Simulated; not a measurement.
## CH$_{9}$ClSi$_{2}$: nudged elastic band

CH$_{9}$ClSi$_{2}$, computed with RKS PBE0-D4/def2-SVP.

Figures and captions count atoms from 1; the log counts them from 0 in places.

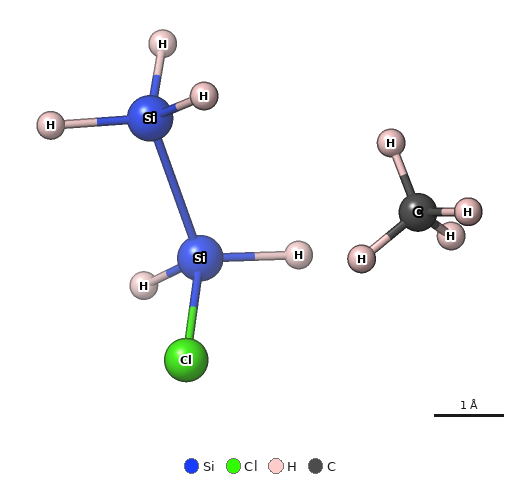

Fig. 1: The starting structure (ball-and-stick view, seen at a tilt).

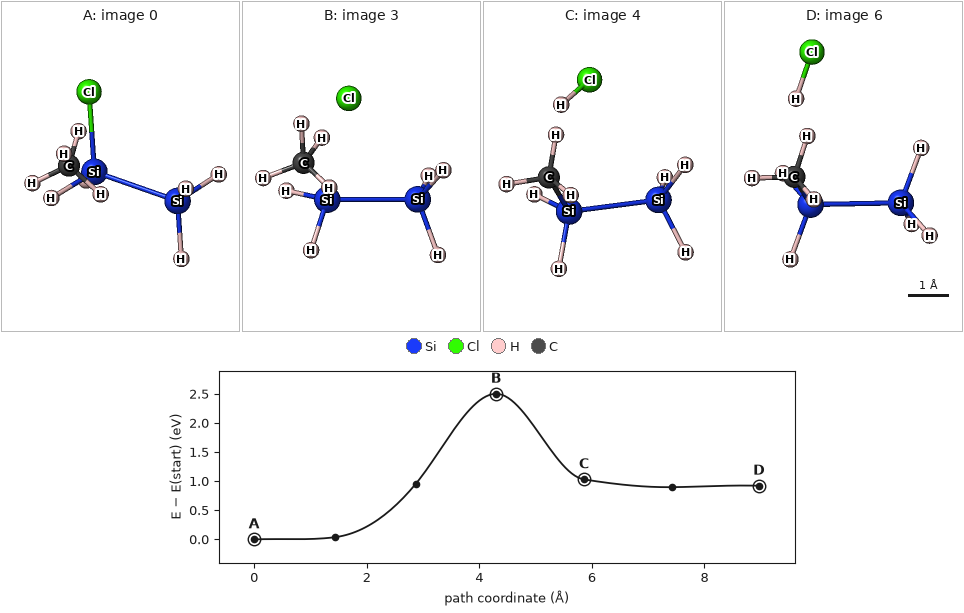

Fig. 2: Images of the last band (counted from 0; ball-and-stick, seen at a tilt) above the energy along the path; the line is a cubic interpolation that uses the forces. The highest image is number 3, 2.502 eV above the start and 1.580 eV above the end (the climbing image); the end lies 0.922 eV above the start. The path is 8.97 Å long. The band converged in 19 iterations. The end points carry forces over 0.1 eV/Å, so they aren't fully relaxed minima and the barriers are approximate.

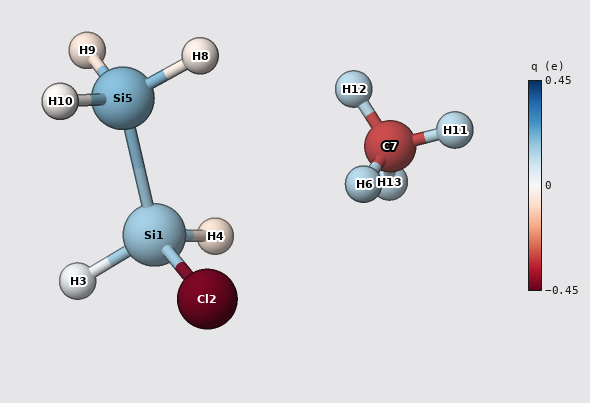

Fig. 3: Mulliken charges, as the colour of each atom (ball-and-stick view, seen at a tilt; atoms are numbered from 1 in the order of the input; Mulliken charges depend strongly on the basis). By element: Si +0.17 to +0.20, Cl −0.43, H −0.08 to +0.14 and C −0.31 e.

These pictures come from the run below.

Input:
```yaml
crystal:
  periodic: [false, false, false]
  atoms:
    - {symbol: Si, position_ang: [0.133417, -1.546838, -0.881543]}
    - {symbol: Cl, position_ang: [2.014453, -0.878322, -1.411655]}
    - {symbol: H, position_ang: [-0.025398, -2.917335, -1.430934]}
    - {symbol: H, position_ang: [-0.863650, -0.654428, -1.522979]}
    - {symbol: Si, position_ang: [-0.041936, -1.534540, 1.449876]}
    - {symbol: H, position_ang: [0.755126, 1.915731, -0.568165]}
    - {symbol: C, position_ang: [-0.193985, 2.427346, -0.409073]}
    - {symbol: H, position_ang: [0.205756, -0.165799, 1.970575]}
    - {symbol: H, position_ang: [-1.408546, -1.971644, 1.845036]}
    - {symbol: H, position_ang: [0.956729, -2.471762, 2.026675]}
    - {symbol: H, position_ang: [-0.016711, 3.497707, -0.306923]}
    - {symbol: H, position_ang: [-0.664677, 2.051778, 0.499504]}
    - {symbol: H, position_ang: [-0.850276, 2.248108, -1.260492]}
basis:
  gaussian: {orbitals: def2-SVP}
hamiltonian: {xc: pbe0, dispersion: d4}
neb:
  images: 5
  climbing: true
  max_iterations: 40
  initial_path: idpp
  final_atoms:
    - {symbol: Si, position_ang: [-0.565783, -0.338765, -0.670444]}
    - {symbol: Cl, position_ang: [3.185397, 0.842003, -0.438303]}
    - {symbol: H, position_ang: [0.601443, -0.636268, -1.564243]}
    - {symbol: H, position_ang: [-1.755232, -0.934043, -1.340865]}
    - {symbol: Si, position_ang: [-0.202021, -1.404745, 1.381247]}
    - {symbol: H, position_ang: [2.262823, 0.174087, -1.034509]}
    - {symbol: C, position_ang: [-0.756711, 1.515824, -0.488530]}
    - {symbol: H, position_ang: [1.014611, -0.857808, 2.039449]}
    - {symbol: H, position_ang: [-1.367806, -1.183110, 2.280542]}
    - {symbol: H, position_ang: [-0.026098, -2.869118, 1.185572]}
    - {symbol: H, position_ang: [0.139080, 1.953449, -0.042817]}
    - {symbol: H, position_ang: [-1.608177, 1.752448, 0.153298]}
    - {symbol: H, position_ang: [-0.921228, 1.986045, -1.460499]}
```

Command:
```bash
dft run in.yaml --threads 8 --pin off --events-out ev --progress --plain --max-ram 19148MiB
```

The program's output:
```
Functional definition: PBE0
  name "PBE0"
  cite "Adamo & Barone, J. Chem. Phys. 110, 6158 (1999) doi:10.1063/1.478522"
  cite "Perdew, Burke & Ernzerhof, Phys. Rev. Lett. 77, 3865 (1996) doi:10.1103/PhysRevLett.77.3865"
  parent pbe
  parameter a = 0.25
  parameter kappa = 0.804
  parameter beta = 0.06672455060314922
  exchange = (1 - a)*pbe_x(kappa = kappa, mu = beta*pi^2/3) + a*exact_x
  correlation = pbe_c(beta = beta)
1183 factors; integrals over basis functions are off by at most 3.5e-4 eV
mean field evaluation 1: about -29436.9576 eV, gradient 3.9e1 eV
mean field evaluation 2: about -29436.8481 eV, gradient 3.8e1 eV
mean field evaluation 4: about -29440.6548 eV, gradient 2.6e-1 eV
mean field evaluation 8: about -29440.6628 eV, gradient 4.9e-3 eV
mean field -29440.66279094 eV, -1081.9244019692 hartree, gradient 3.5e-5 eV, S^2 0.000000; 0 other end points of the search recorded, 0 dependent functions left out
the calculation of the forces begins
reference -29440.66282267 eV, -1081.9244031351 hartree; 30, 30 occupied and 83, 83 virtual orbitals, 1183 factors
1183 factors; integrals over basis functions are off by at most 9.2e-4 eV
mean field evaluation 16: about -29439.5870 eV, gradient 3.0e0 eV
mean field -29439.72993501 eV, -1081.8901201460 hartree, gradient 4.4e-5 eV, S^2 0.000000; 0 other end points of the search recorded, 0 dependent functions left out
[... from here on the field's lines of each further geometry are left out, up to the last ...]
WARN: NEB end point (image 0): max|allowed force component| = 2.931e-1 eV/Å (the criterion of neb.relax_end_points is 1.000e-2). That is over neb.f_tol: it is no minimum, so the barrier can be far off. Relax it first
WARN: NEB end point (image 6): max|allowed force component| = 2.784e-1 eV/Å (the criterion of neb.relax_end_points is 1.000e-2). That is over neb.f_tol: it is no minimum, so the barrier can be far off. Relax it first
NEB iter   1: max|band force component| = 4.242e0 eV/Å  barrier→ = 6.5546 eV  barrier← = 5.6325 eV  Δτ_max = 0.2000 Å  (174 SCF iters)
NEB iter   2: max|band force component| = 4.292e0 eV/Å  barrier→ = 5.2312 eV  barrier← = 4.3091 eV  Δτ_max = 0.2000 Å  (141 SCF iters)
NEB iter   3: max|band force component| = 8.336e0 eV/Å  barrier→ = 3.9991 eV  barrier← = 3.0770 eV  Δτ_max = 0.1017 Å  (140 SCF iters)
NEB iter   4: max|band force component| = 1.531e0 eV/Å  barrier→ = 3.5815 eV  barrier← = 2.6595 eV  Δτ_max = 0.2000 Å  (135 SCF iters)
NEB iter   5: max|band force component| = 5.597e0 eV/Å  barrier→ = 3.0409 eV  barrier← = 2.1189 eV  Δτ_max = 0.1004 Å  (132 SCF iters)
NEB iter   6: max|band force component| = 6.965e-1 eV/Å  barrier→ = 2.8566 eV  barrier← = 1.9346 eV  Δτ_max = 0.2000 Å  (132 SCF iters)
NEB iter   7: max|band force component| = 7.393e-1 eV/Å  barrier→ = 2.6825 eV  barrier← = 1.7605 eV  CI = image 3  Δτ_max = 0.2000 Å  (124 SCF iters)
NEB iter   8: max|band force component| = 7.589e-1 eV/Å  barrier→ = 2.9304 eV  barrier← = 2.0084 eV  CI = image 3  Δτ_max = 0.1005 Å  (128 SCF iters)
NEB iter   9: max|band force component| = 5.967e-1 eV/Å  barrier→ = 2.8848 eV  barrier← = 1.9627 eV  CI = image 3  Δτ_max = 0.1010 Å  (123 SCF iters)
NEB iter  10: max|band force component| = 4.454e-1 eV/Å  barrier→ = 2.7967 eV  barrier← = 1.8746 eV  CI = image 3  Δτ_max = 0.2000 Å  (126 SCF iters)
NEB iter  11: max|band force component| = 4.654e-1 eV/Å  barrier→ = 2.7087 eV  barrier← = 1.7867 eV  CI = image 3  Δτ_max = 0.2000 Å  (128 SCF iters)
NEB iter  12: max|band force component| = 3.804e-1 eV/Å  barrier→ = 2.6225 eV  barrier← = 1.7005 eV  CI = image 3  Δτ_max = 0.2000 Å  (127 SCF iters)
NEB iter  13: max|band force component| = 3.459e-1 eV/Å  barrier→ = 2.5683 eV  barrier← = 1.6463 eV  CI = image 3  Δτ_max = 0.1513 Å  (128 SCF iters)
NEB iter  14: max|band force component| = 2.964e-1 eV/Å  barrier→ = 2.5310 eV  barrier← = 1.6090 eV  CI = image 3  Δτ_max = 0.1691 Å  (122 SCF iters)
NEB iter  15: max|band force component| = 1.741e-1 eV/Å  barrier→ = 2.5115 eV  barrier← = 1.5895 eV  CI = image 3  Δτ_max = 0.1709 Å  (122 SCF iters)
NEB iter  16: max|band force component| = 2.060e-1 eV/Å  barrier→ = 2.5055 eV  barrier← = 1.5835 eV  CI = image 3  Δτ_max = 0.0859 Å  (124 SCF iters)
NEB iter  17: max|band force component| = 1.372e-1 eV/Å  barrier→ = 2.5059 eV  barrier← = 1.5838 eV  CI = image 3  Δτ_max = 0.0489 Å  (125 SCF iters)
NEB iter  18: max|band force component| = 8.121e-2 eV/Å  barrier→ = 2.5027 eV  barrier← = 1.5807 eV  CI = image 3  Δτ_max = 0.0407 Å  (123 SCF iters)
the calculation of the forces begins
reference -29439.72851726 eV, -1081.8900680446 hartree; 30, 30 occupied and 83, 83 virtual orbitals, 1184 factors
these checks for a lower state are left out or cut short: stability, starts, cluster_reference, orbital_swaps, neighbouring_geometries, increment
1184 factors; integrals over basis functions are off by at most 9.6e-4 eV
mean field -29438.11364785 eV, -1081.8307226883 hartree, gradient 2.8e-6 eV, S^2 0.000000; 0 other end points of the search recorded, 0 dependent functions left out
the calculation of the forces begins
reference -29438.11367728 eV, -1081.8307237700 hartree; 30, 30 occupied and 83, 83 virtual orbitals, 1184 factors
NEB iter  19: max|band force component| = 4.256e-2 eV/Å  barrier→ = 2.5021 eV  barrier← = 1.5801 eV  CI = image 3  CI's point: of a kind that is not told: the force calls were inconclusive, a negative curvature could not be distinguished from the path's own, the only one lies far off the path, or fixed occupations may fill a level only in part  Δτ_max = 0.0000 Å  (943 SCF iters)
WARN: NEB end point (image 6): the path dips 0.024299 eV below it before the top, so the barrier from the dip is that much higher. The path crosses a lower well, or the end point is a saddle point, which neb.relax_end_points tests for
Total energy: -29438.38552194 eV, -1081.8407138768 hartree
Atom 0 at    -0.313659    -0.624534    -0.575909 Å, force     0.022964    -0.003097    -0.010627 eV/Å
Atom 1 at     2.258052    -0.013646    -0.228690 Å, force    -0.026192     0.013832    -0.012751 eV/Å
Atom 2 at     0.200246    -1.323440    -1.779504 Å, force    -0.006429     0.005212     0.008478 eV/Å
Atom 3 at    -1.799965    -0.503593    -0.811364 Å, force     0.002095    -0.007082     0.002641 eV/Å
Atom 4 at     0.109036    -1.283178     1.620401 Å, force    -0.013519    -0.000008    -0.002800 eV/Å
Atom 5 at     0.714960     0.900245    -0.628183 Å, force     0.037960    -0.035424     0.041591 eV/Å
Atom 6 at    -0.297269     1.528878    -0.902502 Å, force     0.008002     0.016741    -0.016610 eV/Å
Atom 7 at     0.396673    -0.054346     2.415143 Å, force     0.002606    -0.000249    -0.002829 eV/Å
Atom 8 at    -1.123429    -1.921222     2.195372 Å, force     0.000393     0.001505     0.001622 eV/Å
Atom 9 at     1.228870    -2.260184     1.648342 Å, force     0.001420    -0.003160     0.003714 eV/Å
Atom 10 at     0.403340     2.384042    -0.921285 Å, force    -0.007012    -0.000104    -0.014287 eV/Å
Atom 11 at    -1.044585     1.732804    -0.126902 Å, force    -0.004531    -0.005443     0.001484 eV/Å
Atom 12 at    -0.731968     1.438177    -1.905017 Å, force    -0.017755     0.017277     0.000373 eV/Å
Dipole moment:    -0.763309     0.358142    -0.200886 e Å
```

The last band as extended XYZ (Å, eV, eV/Å):
```
13
Properties=species:S:1:pos:R:3:forces:R:3 image=0 energy=-29440.88761
Si    0.1334   -1.5468   -0.8815   -0.1393  -0.0343   0.0704
Cl    2.0145   -0.8783   -1.4117    0.2931   0.1240  -0.0335
H    -0.0254   -2.9173   -1.4309   -0.0396  -0.1374  -0.0303
H    -0.8637   -0.6544   -1.5230   -0.1262   0.0748  -0.0467
Si   -0.0419   -1.5345    1.4499    0.0096   0.0100  -0.0925
H     0.7551    1.9157   -0.5682    0.2464  -0.1628  -0.0502
C    -0.1940    2.4273   -0.4091    0.0173  -0.0077   0.0023
H     0.2058   -0.1658    1.9706    0.0276   0.1335   0.0464
H    -1.4085   -1.9716    1.8450   -0.1325  -0.0438   0.0398
H     0.9567   -2.4718    2.0267    0.1002  -0.0897   0.0497
H    -0.0167    3.4977   -0.3069    0.0479   0.2888   0.0277
H    -0.6647    2.0518    0.4995   -0.1288  -0.1062   0.2447
H    -0.8503    2.2481   -1.2605   -0.1757  -0.0491  -0.2277
13
Properties=species:S:1:pos:R:3:forces:R:3 image=1 energy=-29440.84974
Si    0.0847   -1.3225   -0.6912    0.0290  -0.0470   0.0022
Cl    1.9834   -0.5370   -1.0592   -0.0104  -0.0288  -0.0573
H    -0.0366   -2.5711   -1.4942   -0.0103  -0.0734   0.0352
H    -0.9602   -0.3648   -1.1488    0.0275  -0.0111  -0.0326
Si    0.0482   -1.6607    1.6226    0.0123  -0.0067  -0.0024
H     0.5808    1.6817   -0.4437    0.0024   0.0603   0.0111
C    -0.2646    2.3274   -0.7129    0.0167   0.0246   0.0031
H     0.2780   -0.3442    2.2912   -0.0083  -0.0102  -0.0033
H    -1.2484   -2.2377    2.0914   -0.0115  -0.0063  -0.0081
H     1.1645   -2.5921    1.9639   -0.0051  -0.0069   0.0290
H     0.0657    3.3736   -0.7113   -0.0210   0.0441   0.0107
H    -1.0806    2.1940    0.0096   -0.0139   0.0238   0.0043
H    -0.6145    2.0533   -1.7173   -0.0074   0.0374   0.0079
13
Properties=species:S:1:pos:R:3:forces:R:3 image=2 energy=-29439.93660
Si   -0.0030   -1.0115   -0.5918    0.2930  -0.3524   0.0046
Cl    2.0320   -0.2831   -0.5236   -0.2025  -0.2368  -0.2638
H     0.1306   -1.9185   -1.7489   -0.0617  -0.5503   0.0661
H    -1.2885   -0.2887   -0.8832    0.4375   0.1584  -0.0445
Si    0.0628   -1.5179    1.6653   -0.0219  -0.1615   0.0602
H     0.5095    1.2633   -0.5698   -0.1895   0.3240   0.0288
C    -0.2819    1.9557   -0.8635    0.0206   0.3129  -0.0145
H     0.3429   -0.2080    2.3396   -0.0365  -0.0834  -0.0698
H    -1.1935   -2.0910    2.2229   -0.0477  -0.1055   0.0767
H     1.2254   -2.4305    1.8242    0.0185  -0.1073   0.2063
H     0.2229    2.9211   -0.9157   -0.1757   0.4532  -0.0502
H    -1.0789    1.9440   -0.1105   -0.0490   0.1868  -0.0256
H    -0.6799    1.6650   -1.8451    0.0148   0.1619   0.0255
13
Properties=species:S:1:pos:R:3:forces:R:3 image=3 energy=-29438.38549
Si   -0.3137   -0.6245   -0.5759    0.0230  -0.0031  -0.0106
Cl    2.2581   -0.0136   -0.2287   -0.0262   0.0138  -0.0128
H     0.2002   -1.3234   -1.7795   -0.0064   0.0052   0.0085
H    -1.8000   -0.5036   -0.8114    0.0021  -0.0071   0.0026
Si    0.1090   -1.2832    1.6204   -0.0135   0.0000  -0.0028
H     0.7150    0.9002   -0.6282    0.0380  -0.0354   0.0416
C    -0.2973    1.5289   -0.9025    0.0080   0.0167  -0.0166
H     0.3967   -0.0543    2.4151    0.0026  -0.0002  -0.0028
H    -1.1234   -1.9212    2.1954    0.0004   0.0015   0.0016
H     1.2289   -2.2602    1.6483    0.0014  -0.0032   0.0037
H     0.4033    2.3840   -0.9213   -0.0070  -0.0001  -0.0143
H    -1.0446    1.7328   -0.1269   -0.0045  -0.0054   0.0015
H    -0.7320    1.4382   -1.9050   -0.0178   0.0173   0.0004
13
Properties=species:S:1:pos:R:3:forces:R:3 image=4 energy=-29439.85623
Si   -0.6754   -0.4734   -0.5760   -0.0561   0.0217  -0.0058
Cl    2.7429    0.1285   -0.3180    0.1049   0.0062   0.0171
H     0.0887   -1.1847   -1.6510   -0.0058   0.0265   0.0236
H    -2.1164   -0.8364   -0.7417   -0.0399  -0.0505  -0.0027
Si    0.0567   -1.1855    1.5524   -0.0165   0.0169  -0.0068
H     1.7456    0.7411   -0.8575    0.1244  -0.0023  -0.0406
C    -0.5943    1.4078   -0.8363   -0.0105  -0.0146   0.0096
H     0.5363   -0.0230    2.3617    0.0034   0.0108  -0.0055
H    -1.0942   -1.8086    2.2810   -0.0033   0.0123   0.0046
H     1.1484   -2.2001    1.4567   -0.0134   0.0078  -0.0238
H     0.3786    1.9023   -0.6818   -0.0070  -0.0728   0.0263
H    -1.2874    1.8907   -0.1311   -0.0560   0.0049  -0.0011
H    -0.9294    1.6415   -1.8586   -0.0243   0.0332   0.0053
13
Properties=species:S:1:pos:R:3:forces:R:3 image=5 energy=-29439.98986
Si   -0.6782   -0.3739   -0.6045    0.0084  -0.0037  -0.0043
Cl    2.9283    0.3512   -0.3616   -0.0089  -0.0094  -0.0092
H     0.3020   -0.8381   -1.6508   -0.0085  -0.0011   0.0065
H    -1.9792   -1.0329   -0.9436   -0.0020   0.0014   0.0018
Si    0.0524   -1.1134    1.5078    0.0003  -0.0028  -0.0036
H     2.1673   -0.3128   -1.1660    0.0045   0.0159   0.0106
C    -0.8275    1.5006   -0.6713    0.0031  -0.0035  -0.0127
H     0.8108   -0.0362    2.2114   -0.0002   0.0016   0.0017
H    -1.1340   -1.4761    2.3462   -0.0008  -0.0021   0.0000
H     0.9206   -2.3242    1.3784    0.0005   0.0013   0.0015
H     0.1556    1.9578   -0.4827    0.0006   0.0014   0.0022
H    -1.5309    1.8636    0.0934    0.0014   0.0002   0.0036
H    -1.1869    1.8343   -1.6567    0.0017   0.0009   0.0021
13
Properties=species:S:1:pos:R:3:forces:R:3 image=6 energy=-29439.96556
Si   -0.5832   -0.5003   -0.5422    0.0367  -0.0270   0.0217
Cl    3.0936    0.8837   -0.8347    0.0644   0.1129   0.0886
H     0.5438   -0.9235   -1.4370    0.0954  -0.0417  -0.0631
H    -1.7715   -1.2813   -0.9855   -0.1115  -0.0774  -0.0283
Si   -0.0288   -1.0880    1.6545   -0.0099   0.0246  -0.0636
H     2.1802    0.0605   -1.2100   -0.1129  -0.1236  -0.0677
C    -0.8788    1.3392   -0.7371    0.0252  -0.1257   0.0479
H     1.1889   -0.3555    2.0940    0.1259   0.0796   0.0238
H    -1.1493   -0.7377    2.5703   -0.1106   0.0363   0.0834
H     0.2265   -2.5503    1.7558    0.0253  -0.1418   0.0033
H     0.0132    1.9043   -0.4587    0.2639   0.1361   0.0618
H    -1.7028    1.6648   -0.0984   -0.2232   0.0877   0.1706
H    -1.1315    1.5840   -1.7711   -0.0689   0.0600  -0.2784
```

Results in brief:

- outcome: converged
- barrier, forward: 2.502 eV
- barrier, backward: 1.580 eV
- dipole moment (one image of the band): 4.16 D
- hardware: 8 threads of Intel Xeon, 31 GiB of memory available, shared host
- wall time: 2.4 min (CPU time 15 min)
- peak memory: 0.63 GiB
